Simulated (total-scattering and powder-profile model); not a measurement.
# Preferred orientation in the powder pattern of CsHgBr₃

CsHgBr₃ (space group P3₂, No. 145), a = 8.048 Å and c = 9.904 Å. The lines were simulated for X-rays of 0.7293 Å, once for crystallites that point in all directions alike and once for a sample with a preferred orientation. Lines that stand closer than their width are drawn as one, and each pattern is scaled to its own strongest.

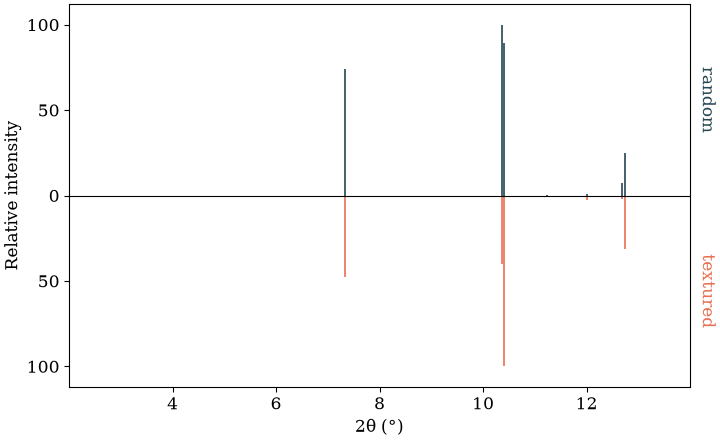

(012) at 10.4° changes most, from 100 % to 40 % of the strongest peak. The texture follows the March–Dollase function with parameter 0.5, under 1: crystallites lie mostly with (100) planes parallel to the sample's surface, as plates do, and reflections of planes near to them gain.
